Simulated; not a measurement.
# Charge state 0 of F_O in SiO2 (P3_221)

Wanted: the geometry of F_O at charge 0 in SiO2 (P3_221), and the states that it brings. We take a cell of 72 host atoms with 1 O taken out and 1 F put in.

Main program and level: unnamed code; plane-wave PAW DFT, PBE; relaxation and single points of a defect supercell.

## 1. The structure

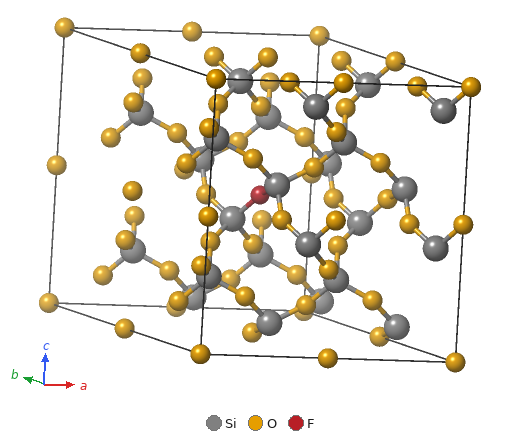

The cell as given, slightly off an axis (silicon grey, oxygen orange, fluorine red). Bonds to atoms that aren't drawn are left out. Some periodic images of atoms are drawn too.

The cell holds 72 atoms: 24 Si, 47 O and 1 F. Cell: a = 10.042 Å, b = 10.042 Å, c = 11.019 Å, α = 90.0°, β = 90.0°, γ = 120.0°. It derives from SiO2 (space group P3_221). Nearest the centre at fractional (0.293, 0.421, 0.436): F5 at 0.00 Å, Si11 at 1.63 Å, Si21 at 1.63 Å, O17 at 2.63 Å, O27 at 2.65 Å, O25 at 2.65 Å, O7 at 2.65 Å, O4 at 2.68 Å.

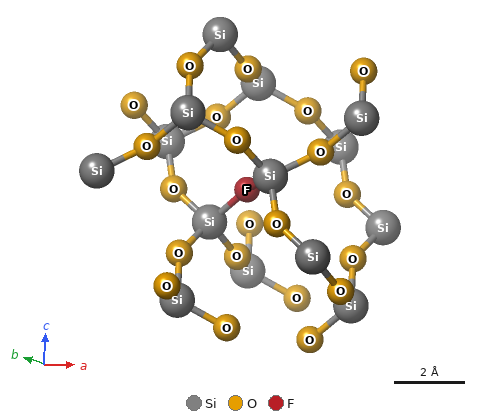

The atoms within 5 Å of the centre.

Structure file:

```xyz
72
Lattice="10.0416 0.0000 0.0000 -5.0208 8.6963 0.0000 0.0000 0.0000 11.0185" Properties=species:S:1:pos:R:3 pbc="T T T"
Si   -1.1961    2.0718    1.8364
Si    1.3143    2.2764    0.0000
Si    2.3923    0.0000    3.6728
O    -1.0719    3.2356    2.9687
F     0.8277    3.6586    4.8051
O     0.2442    1.8021    1.1323
O     1.4385    1.1125    4.3770
O     2.7546    2.5461    0.7042
O     3.3381    0.6895    2.5406
Si   -1.1961    2.0718    7.3457
Si    1.3143    2.2764    5.5093
Si    2.3923    0.0000    9.1821
O    -1.0719    3.2356    8.4779
O     0.8277    3.6586   10.3144
O     0.2442    1.8021    6.6415
O     1.4385    1.1125    9.8863
O     2.7546    2.5461    6.2134
O     3.3381    0.6895    8.0499
Si   -3.7066    6.4199    1.8364
Si   -1.1961    6.6245    0.0000
Si   -0.1181    4.3482    3.6728
O    -3.5823    7.5838    2.9687
O    -1.6827    8.0068    4.8051
O    -2.2662    6.1502    1.1323
O    -1.0719    5.4607    4.3770
O     0.2442    6.8943    0.7042
O     0.8277    5.0377    2.5406
Si   -3.7066    6.4199    7.3457
Si   -1.1961    6.6245    5.5093
Si   -0.1181    4.3482    9.1821
O    -3.5823    7.5838    8.4779
O    -1.6827    8.0068   10.3144
O    -2.2662    6.1502    6.6415
O    -1.0719    5.4607    9.8863
O     0.2442    6.8943    6.2134
O     0.8277    5.0377    8.0499
Si    3.8247    2.0718    1.8364
Si    6.3351    2.2764    0.0000
Si    7.4131    0.0000    3.6728
O     3.9489    3.2356    2.9687
O     5.8485    3.6586    4.8051
O     5.2650    1.8021    1.1323
O     6.4593    1.1125    4.3770
O     7.7754    2.5461    0.7042
O     8.3589    0.6895    2.5406
Si    3.8247    2.0718    7.3457
Si    6.3351    2.2764    5.5093
Si    7.4131    0.0000    9.1821
O     3.9489    3.2356    8.4779
O     5.8485    3.6586   10.3144
O     5.2650    1.8021    6.6415
O     6.4593    1.1125    9.8863
O     7.7754    2.5461    6.2134
O     8.3589    0.6895    8.0499
Si    1.3143    6.4199    1.8364
Si    3.8247    6.6245    0.0000
Si    4.9027    4.3482    3.6728
O     1.4385    7.5838    2.9687
O     3.3381    8.0068    4.8051
O     2.7546    6.1502    1.1323
O     3.9489    5.4607    4.3770
O     5.2650    6.8943    0.7042
O     5.8485    5.0377    2.5406
Si    1.3143    6.4199    7.3457
Si    3.8247    6.6245    5.5093
Si    4.9027    4.3482    9.1821
O     1.4385    7.5838    8.4779
O     3.3381    8.0068   10.3144
O     2.7546    6.1502    6.6415
O     3.9489    5.4607    9.8863
O     5.2650    6.8943    6.2134
O     5.8485    5.0377    8.0499
```

The host's dielectric constants go in as inputs: (2.49, 2.49, 2.52) for the electrons alone, (4.63, 4.63, 4.85) with the ions, from a response run on this crystal (DFPT, PBEsol) at that run's own cell.

The cell's shortest repeat is 10.0 Å.

The total moment is held at 1 μB.

## 2. Geometry, PBE

Each atom starts 0.05 Å or so off its site in a random direction. Forces are taken at the zone centre alone. The electron count is odd, so at least one spin is unpaired; this run locks the moment at 1 μB.

Contents of q0_M1.relax/input.yaml:

```yaml
crystal:
  lattice:
    - [5.02081909, 0.0, 0.0]
    - [-2.51040954, 4.34815688, 0.0]
    - [0.0, 0.0, 5.50927426]
  atoms:
    - { symbol: Si, position: [0.0, 0.476475, 0.333333] }
    - { symbol: Si, position: [0.523525, 0.523525, 0.0] }
    - { symbol: Si, position: [0.476475, 0.0, 0.666667] }
    - { symbol: O, position: [0.15858, 0.744137, 0.53885] }
    - { symbol: O, position: [0.585557, 0.84142, 0.872184] }
    - { symbol: O, position: [0.255863, 0.414443, 0.205517] }
    - { symbol: O, position: [0.414443, 0.255863, 0.794483] }
    - { symbol: O, position: [0.84142, 0.585557, 0.127816] }
    - { symbol: O, position: [0.744137, 0.15858, 0.46115] }
  supercell: [2, 2, 2]
  defects: [{ substitution: { at: 4, symbol: F } }]
basis:
  ecutwfc: 420
  xc_grid: 2
hamiltonian:
  xc: pbe
  pseudopotentials: { kind: paw, paw: { folder: soft_1 } }
kpoints:
  mp_grid: { grid: [1, 1, 1] }
magnetization:
  spin_polarized: true
  initial_magnetization: 1
  spin_locking: { lock_magnetization: hard }
scf:
  occupations: { method: fixed }
  max_iter: 60
output:
  forces: true
  charged_corrections:
    epsilon: [2.49, 2.49, 2.52]
    static_epsilon: [4.63, 4.63, 4.85]
    defect_position: [0.292779, 0.42071, 0.436091]
relax:
  f_tol: 0.02
  max_steps: 60
  random_displacement: { amplitude: 0.05, seed: 7275 }
checkpoint:
  write: "../q0_M1.relax.run"
  compress: false
  write_wavefunctions: true
  write_every: 100000
```

On the command line:

```bash
> dft run input.yaml --threads 8 --pin off --max-ram 17899MiB --backend cpu --events-out ev --progress --plain --runs-dir out
```

Numbers of over 12 decimals in the logs are rounded to 6 here.

The program printed:

```text
[... repeated set-up lines and file paths are left out, and long positions are rounded to six places ...]
Engine: dft, aarch64-unknown-linux-gnu
Pseudopotentials: kind: paw
Pseudopotential: Si, paw, valence charge 4, recommended cutoff 420 eV (normal), soft_1/Si.paw
Pseudopotential: O, paw, valence charge 6, recommended cutoff 420 eV (normal), soft_1/O.paw
Pseudopotential: F, paw, valence charge 7, recommended cutoff 420 eV (normal), soft_1/F.paw
Functional definition: PBE
  parameter kappa = 0.804
  parameter beta = 0.066725
  exchange = pbe_x(kappa = kappa, mu = beta*pi^2/3)
  correlation = pbe_c(beta = beta)
Crystal: 72 atoms, lattice volume = 962.197 Å³
Basis set: ecut = 420 eV, 18793 PW (Γ), exchange–correlation on 144×144×150 points (8 copies of the dense FFT grid, shifted against one another)
Bands: 265, of which v1, the nominal top of the filled ones, is band 193 counted from 1 (192 counted from 0)
Symmetry: 1 space group operations
k-points: 1
Non-local potential: Si, projectors of the file, l = 0: 2, l = 1: 2, l = 2: 1
Non-local potential: O, projectors of the file, l = 0: 2, l = 1: 2, l = 2: 1
Non-local potential: F, projectors of the file, l = 0: 2, l = 1: 2, l = 2: 1
PAW form: soft (Blöchl's): semilocal exchange-correlation on the pseudo side does not see the compensation charge
PAW one-centre angular grid: Si, 110 points (default); XC on 64 Gauss nodes
PAW one-centre angular grid: O, 110 points (default); XC on 64 Gauss nodes
PAW one-centre angular grid: F, 110 points (default); XC on 64 Gauss nodes
Initial density: superposition of atomic densities (chi_scale 0.1, normalization cell, long waves kept (reshape's long-wave potential 0.32 eV rms))
Starting moments: Σ|m| = 1 μB on 72 of 72 sites
Initial wavefunctions: pseudopotential atomic-orbital guess
Functional: x = pbe(κ = 0.804, μ = 0.219515), c = pbe(β = 0.066725)
SCF iter   1: F=—  HF=-42857.762372 eV  |F-HF|=—  |Δ(HF+E_count)|=         —  Δρ=6.67e-2 (↑6.59e-2 ↓6.67e-2)  dr2=1.63e2  dr2_m=4.22e-3  M=1.000 μB ∫|m|=1.002 μB  β_m=0.30  ethr=3.10e-3  ⟨swp⟩=6.0  Hψ=2306  notcnv=0  defer=138
preconditioner: auto → Resta (q_TF=auto, 2.342 Å⁻¹)  ε∞=3.1  [insulator: Δε(μ)=1.621 eV  Ē_g=14.177 eV  n_scr=212 (ndim 8)  ℏωp=20.4 eV  f_vac=0.015  ε∞_Penn≈3.1]
spin=Collinear: Resta preconditioning applied to the charge; magnetization (m = ρ↑ − ρ↓) channel mixes plain (no charge-response kernel on spin).
SCF iter   2: F=—  HF=-42820.064370 eV  |F-HF|=—  |Δ(HF+E_count)|=    3.77e1  Δρ=3.00e-2 (↑2.92e-2 ↓3.00e-2)  dr2=3.75e1  dr2_m=2.21e-3  M=1.000 μB ∫|m|=1.006 μB  β_m=0.42  ethr=3.10e-3  ⟨swp⟩=3.0  Hψ=953  notcnv=0  defer=135
SCF iter   3: F=—  HF=-42811.190349 eV  |F-HF|=—  |Δ(HF+E_count)|=    8.87e0  Δρ=1.28e-2 (↑1.26e-2 ↓1.28e-2)  dr2=3.72e0  dr2_m=6.20e-3  M=1.000 μB ∫|m|=1.020 μB  β_m=0.64  ethr=3.10e-3  ⟨swp⟩=4.0  Hψ=927  notcnv=0  defer=140
SCF iter   4: F=—  HF=-42811.029617 eV  |F-HF|=—  |Δ(HF+E_count)|=   1.61e-1  Δρ=4.15e-3 (↑4.15e-3 ↓3.64e-3)  dr2=3.77e-1  dr2_m=5.23e-3  M=1.000 μB ∫|m|=1.035 μB  β_m=0.61  ethr=9.66e-4  ⟨swp⟩=4.5  Hψ=1136  notcnv=0  defer=141
SCF iter   5: F=—  HF=-42811.008413 eV  |F-HF|=—  |Δ(HF+E_count)|=   2.12e-2  Δρ=9.53e-4 (↑9.53e-4 ↓8.66e-4)  dr2=3.37e-2  dr2_m=6.07e-4  M=1.000 μB ∫|m|=1.043 μB  β_m=0.73  ethr=9.78e-5  ⟨swp⟩=4.5  Hψ=1082  notcnv=0  defer=141
SCF iter   6: F=—  HF=-42811.040344 eV  |F-HF|=—  |Δ(HF+E_count)|=   3.19e-2  Δρ=3.70e-4 (↑3.70e-4 ↓3.22e-4)  dr2=3.22e-3  dr2_m=2.80e-5  M=1.000 μB ∫|m|=1.045 μB  β_m=0.86  ethr=8.74e-6  ⟨swp⟩=4.5  Hψ=792  notcnv=0  defer=141
SCF iter   7: F=—  HF=-42811.044016 eV  |F-HF|=—  |Δ(HF+E_count)|=   3.67e-3  Δρ=1.02e-4 (↑1.02e-4 ↓9.83e-5)  dr2=3.40e-4  dr2_m=6.29e-7  M=1.000 μB ∫|m|=1.044 μB  β_m=0.87  ethr=8.38e-7  ⟨swp⟩=3.0  Hψ=923  notcnv=0  defer=141
SCF iter   8: F=—  HF=-42811.044286 eV  |F-HF|=—  |Δ(HF+E_count)|=   2.70e-4  Δρ=7.15e-5 (↑7.15e-5 ↓7.09e-5)  dr2=1.38e-4  dr2_m=1.22e-7  M=1.000 μB ∫|m|=1.044 μB  β_m=0.73  ethr=8.82e-8  ⟨swp⟩=2.5  Hψ=786  notcnv=0  defer=141
SCF iter   9: F=—  HF=-42811.044286 eV  |F-HF|=—  |Δ(HF+E_count)|=   8.62e-8  Δρ=9.44e-6 (↑9.44e-6 ↓9.26e-6)  dr2=3.24e-6  dr2_m=3.90e-8  M=1.000 μB ∫|m|=1.044 μB  β_m=0.86  ethr=2.60e-9  ⟨swp⟩=3.5  Hψ=1954  notcnv=0
SCF iter  10: F=-42811.044294 eV  HF=-42811.044294 eV  |F-HF|=5.74e-8  |Δ(HF+E_count)|=   8.44e-6  Δρ=3.70e-6 (↑3.70e-6 ↓3.57e-6)  dr2=4.25e-7  dr2_m=8.07e-9  M=1.000 μB ∫|m|=1.044 μB  ethr=8.41e-10  ⟨swp⟩=4.0  Hψ=1203  notcnv=0
SCF 1 converged in 10 iterations: F = -42811.044294 eV  dr2 = 4.25e-7
  greatest PAW one-centre occupation: 0.948 electrons in one spin orbital (limit 2), on the F atom at site 4 (counted from 0), in its partial waves of l = 0
relax step   1: F+E_penalty+E_count = -42811.04429405 eV  Δ(F+E_penalty+E_count) = +0.000e0 eV  max|allowed force component| = 6.238e0 eV/Å  Δτ_max = 0.0000 Å  (10 SCF iters, dr2 threshold 1.00e-5 eV, accepted)
[... the SCF cycles and remarks between the steps are left out from here to the last step ...]
relax step   2: F+E_penalty+E_count = -42813.23363945 eV  Δ(F+E_penalty+E_count) = -2.189e0 eV  max|allowed force component| = 4.178e0 eV/Å  Δτ_max = 0.0616 Å  (5 SCF iters, dr2 threshold 1.00e-4 eV, accepted)
relax step   3: F+E_penalty+E_count = -42814.92381566 eV  Δ(F+E_penalty+E_count) = -1.690e0 eV  max|allowed force component| = 9.979e-1 eV/Å  Δτ_max = 0.2000 Å  (7 SCF iters, dr2 threshold 1.00e-4 eV, accepted)
relax step   4: F+E_penalty+E_count = -42815.07127220 eV  Δ(F+E_penalty+E_count) = -1.475e-1 eV  max|allowed force component| = 4.555e-1 eV/Å  Δτ_max = 0.2000 Å  (6 SCF iters, dr2 threshold 6.22e-5 eV, accepted)
relax step   5: F+E_penalty+E_count = -42815.15729746 eV  Δ(F+E_penalty+E_count) = -8.603e-2 eV  max|allowed force component| = 6.322e-1 eV/Å  Δτ_max = 0.1035 Å  (7 SCF iters, dr2 threshold 1.30e-5 eV, accepted)
relax step   6: F+E_penalty+E_count = -42815.26151286 eV  Δ(F+E_penalty+E_count) = -1.042e-1 eV  max|allowed force component| = 7.907e-1 eV/Å  Δτ_max = 0.0824 Å  (6 SCF iters, dr2 threshold 8.33e-5 eV, accepted)
relax step   7: F+E_penalty+E_count = -42815.44705702 eV  Δ(F+E_penalty+E_count) = -1.855e-1 eV  max|allowed force component| = 8.695e-1 eV/Å  Δτ_max = 0.1293 Å  (6 SCF iters, dr2 threshold 1.00e-4 eV, accepted)
relax step   8: F+E_penalty+E_count = -42815.61021847 eV  Δ(F+E_penalty+E_count) = -1.632e-1 eV  max|allowed force component| = 6.019e-1 eV/Å  Δτ_max = 0.1834 Å  (6 SCF iters, dr2 threshold 1.00e-4 eV, accepted)
relax step   9: F+E_penalty+E_count = -42815.70998726 eV  Δ(F+E_penalty+E_count) = -9.977e-2 eV  max|allowed force component| = 1.253e0 eV/Å  Δτ_max = 0.2000 Å  (6 SCF iters, dr2 threshold 1.00e-4 eV, accepted)
relax step  10: F+E_penalty+E_count = -42815.76782684 eV  Δ(F+E_penalty+E_count) = -5.784e-2 eV  max|allowed force component| = 8.115e-1 eV/Å  Δτ_max = 0.2000 Å  (6 SCF iters, dr2 threshold 1.00e-4 eV, accepted)
relax step  11: F+E_penalty+E_count = -42815.80977991 eV  Δ(F+E_penalty+E_count) = -4.195e-2 eV  max|allowed force component| = 1.696e-1 eV/Å  Δτ_max = 0.1154 Å  (5 SCF iters, dr2 threshold 1.00e-4 eV, accepted)
relax step  12: F+E_penalty+E_count = -42815.85656090 eV  Δ(F+E_penalty+E_count) = -4.678e-2 eV  max|allowed force component| = 1.876e-1 eV/Å  Δτ_max = 0.1964 Å  (8 SCF iters, dr2 threshold 1.80e-6 eV, accepted)
relax step  13: F+E_penalty+E_count = -42815.87271286 eV  Δ(F+E_penalty+E_count) = -1.615e-2 eV  max|allowed force component| = 6.157e-2 eV/Å  Δτ_max = 0.0727 Å  (8 SCF iters, dr2 threshold 2.20e-6 eV, accepted)
relax step  14: F+E_penalty+E_count = -42815.87386419 eV  Δ(F+E_penalty+E_count) = -1.151e-3 eV  max|allowed force component| = 5.941e-2 eV/Å  Δτ_max = 0.0361 Å  (8 SCF iters, dr2 threshold 4.08e-7 eV, accepted)
SCF iter   1: F=—  HF=-42815.875826 eV  |F-HF|=—  |Δ(HF+E_count)|=         —  Δρ=2.59e-4 (↑2.59e-4 ↓2.57e-4)  dr2=1.71e-3  dr2_m=1.96e-5  M=1.000 μB ∫|m|=1.036 μB  β_m=0.30  ethr=4.24e-6  ⟨swp⟩=5.0  Hψ=1053  notcnv=0  defer=141
SCF iter   2: F=—  HF=-42815.875539 eV  |F-HF|=—  |Δ(HF+E_count)|=   2.87e-4  Δρ=1.85e-4 (↑1.85e-4 ↓1.84e-4)  dr2=8.96e-4  dr2_m=1.09e-5  M=1.000 μB ∫|m|=1.036 μB  β_m=0.65  ethr=4.44e-7  ⟨swp⟩=2.0  Hψ=682  notcnv=0  defer=141
SCF iter   3: F=—  HF=-42815.875341 eV  |F-HF|=—  |Δ(HF+E_count)|=   1.98e-4  Δρ=7.24e-5 (↑7.15e-5 ↓7.24e-5)  dr2=1.35e-4  dr2_m=2.65e-7  M=1.000 μB ∫|m|=1.036 μB  β_m=0.54  ethr=2.33e-7  ⟨swp⟩=2.0  Hψ=744  notcnv=0  defer=132
SCF iter   4: F=—  HF=-42815.875309 eV  |F-HF|=—  |Δ(HF+E_count)|=   3.20e-5  Δρ=2.23e-5 (↑2.21e-5 ↓2.23e-5)  dr2=1.03e-5  dr2_m=9.72e-8  M=1.000 μB ∫|m|=1.036 μB  β_m=0.77  ethr=3.51e-8  ⟨swp⟩=2.0  Hψ=758  notcnv=0  defer=132
SCF iter   5: F=—  HF=-42815.874657 eV  |F-HF|=—  |Δ(HF+E_count)|=   6.52e-4  Δρ=7.48e-6 (↑7.48e-6 ↓7.38e-6)  dr2=1.74e-6  dr2_m=5.11e-9  M=1.000 μB ∫|m|=1.036 μB  β_m=0.77  ethr=2.68e-9  ⟨swp⟩=2.0  Hψ=779  notcnv=0  defer=132
SCF iter   6: F=—  HF=-42815.874657 eV  |F-HF|=—  |Δ(HF+E_count)|=   1.47e-7  Δρ=3.22e-6 (↑3.22e-6 ↓3.16e-6)  dr2=2.87e-7  dr2_m=4.53e-10  M=1.000 μB ∫|m|=1.036 μB  β_m=0.70  ethr=4.51e-10  ⟨swp⟩=2.0  Hψ=733  notcnv=0  defer=132
SCF iter   7: F=-42815.874657 eV  HF=-42815.874657 eV  |F-HF|=1.44e-8  |Δ(HF+E_count)|=   3.98e-8  Δρ=1.29e-6 (↑1.29e-6 ↓1.29e-6)  dr2=4.67e-8  dr2_m=2.17e-10  M=1.000 μB ∫|m|=1.036 μB  ethr=2.60e-11  ⟨swp⟩=4.5  Hψ=1582  notcnv=0
SCF 15 converged in 7 iterations: F = -42815.874657 eV  dr2 = 4.67e-8
relax step  15: F+E_penalty+E_count = -42815.87465687 eV  Δ(F+E_penalty+E_count) = -7.927e-4 eV  max|allowed force component| = 8.628e-3 eV/Å  Δτ_max = 0.0089 Å  (7 SCF iters, accepted)
NSCF: frozen V_eff on 1 k-points
the band table was solved once a step of the walk had ended and its energy, with any forces and stress, was formed, with the checks that follow a solve (2883 applications of the Hamiltonian). They found nothing against the state; [...]
SCF converged after 7 iterations
Stability checked in part: among states of this total moment the steps that led to this state did not find it unstable. No probe was made; neither looks for a lower state of another moment (fixed_total_moment; see scf.lower_state_search)
Magnetization: 1.0000 μB (193.0000 up, 192.0000 down)
Absolute magnetization: 1.0376 μB (∫|ρ↑−ρ↓|, with the PAW one-centre terms)
Spin contamination: 0.0019 ħ² per cell (⟨S²⟩ above its minimum at these occupations)
Per-site moments (μB) at R_I (Å): [(0.000639552, 0.668652), (4.673218123390944e-6, 0.671012), (0.000374862, 0.671115), [... 69 left out ...]
Free energy (F): -42815.874657 eV
Harris-Foulkes:  -42815.874657 eV  (|F-HF|=1.44e-8)
Internal energy: -42815.874657 eV  (E = F + TS)
E sigma→0 (E₀):  -42815.874657 eV
Fermi energy:    5.096137 (↑ 5.096137, ↓ 1.992253) eV
--- Per-component energies (eV) ---
  E_band       = -1850.148524
  E_kinetic    = 9332.505566
  E_local      = -24473.780134  (includes V_loc(G=0)·N_el)
  E_nonlocal   = 3067.939367
  E_hartree    = 9004.782985
  E_xc         = -4820.450718
  E_vxc        = -5570.756110  (∫ρ·V_xc dr)
  E_paw        = -20183.827099  (= ΣΔE_a)
  E_vpaw       = -2215.661579  (= ΣTr[D̂ρ^β])
  E_aug_tail   = 0.039873  (compensation charges beyond the density's cutoff)
  E_ewald      = -14743.084496
  E_smearing   = -0.000000  (= −TS)
  E_closure    = -0.000000  (closes the sum)
  Σ components = -42815.874657   (vs F -42815.874657, Δ=0.00e0)
--- Forces (eV/Å), atoms counted from 1 ---
  atom   1  Si     0.00034872    -0.00017567    -0.00351886
  atom   2  Si    -0.00190762    -0.00118260    -0.00213110
  [... 1 atom left out ...]
  atom   4  O     -0.00173735     0.00449249     0.00171764
  atom   5  F      0.00455507    -0.00862844     0.00103580
  [... 1 atom left out ...]
  atom   7  O      0.00185292    -0.00334384    -0.00172571
  [... 3 atoms left out ...]
  atom  11  Si     0.00416976     0.00775697     0.00666811
  [... 3 atoms left out ...]
  atom  15  O      0.00680949    -0.00132442    -0.00595024
  [... 1 atom left out ...]
  atom  17  O     -0.00600384     0.00502331     0.00406285
  [... 3 atoms left out ...]
  atom  21  Si    -0.00613495    -0.00418921     0.00015411
  [... 3 atoms left out ...]
  atom  25  O      0.00087265     0.00053710     0.00403992
  [... 1 atom left out ...]
  atom  27  O      0.00604334    -0.00255591     0.00315750
  [... 8 atoms left out ...]
  atom  36  O      0.00072154     0.00082212    -0.00120259
  [... 36 atoms left out ...]
  max |Σ_I F_I| component: 3.66e-5 eV/Å
--- Band table (eV) ---
  k-point 0 ↑: bands = ["-20.6533", "-17.2416", "-16.8402", "-16.8175", [... 257 left out ...] "13.4680", "13.5367", "13.5944", "13.6804"]
  k-point 0 ↓: bands = ["-20.5699", "-17.2382", "-16.8350", "-16.8162", [... 257 left out ...] "13.4889", "13.5507", "13.5998", "13.6917"]
--- Relaxed structure (15 steps of the walk, 15 accepted, 0 SCFs on fresh bases) ---
  F+E_penalty+E_count = -42815.87465687 eV   max|allowed force component| = 8.628e-3 eV/Å
  atoms:
    - { symbol: Si, position: [-0.006494, 0.238507, 0.157727] }
    - { symbol: Si, position: [0.264741, 0.269055, 0.001106] }
    [... 1 atom left out ...]
    - { symbol: O, position: [0.057829, 0.388713, 0.245507] }
    - { symbol: F, position: [0.358078, 0.429476, 0.483439] }
    [... 1 atom left out ...]
    - { symbol: O, position: [0.210916, 0.141400, 0.392933] }
    [... 3 atoms left out ...]
    - { symbol: Si, position: [0.275222, 0.249019, 0.513440] }
    [... 3 atoms left out ...]
    - { symbol: O, position: [0.138749, 0.206640, 0.610515] }
    [... 1 atom left out ...]
    - { symbol: O, position: [0.416167, 0.234766, 0.567027] }
    [... 3 atoms left out ...]
    - { symbol: Si, position: [0.214900, 0.501576, 0.322160] }
    [... 3 atoms left out ...]
    - { symbol: O, position: [0.194741, 0.638726, 0.386184] }
    [... 1 atom left out ...]
    - { symbol: O, position: [0.363236, 0.580349, 0.228936] }
    [... 8 atoms left out ...]
    - { symbol: O, position: [0.368710, 0.583992, 0.730498] }
    [... 36 atoms left out ...]
```

It took 67 s on 8 threads of Arm Neoverse V2, shared host; peak memory 1.7 GiB.

[end of part 1 of 2]

[Logs are printed without paths, hosts, clocks, repeated set-up lines and the standing remarks that a program may print on its own settings, such as how far it seeks lower states.]

[Hosts, paths, dates, database ids (printed as entryN), source tags and the programs' standing remarks are cut or masked in the printed files.]

[A defect's name tells the site on which it was built; relaxed atoms can leave that site.]

[For some hosts the program warned that the k-mesh of the response run may be too coarse for force constants and the static dielectric constant; such warnings are not shown here.]
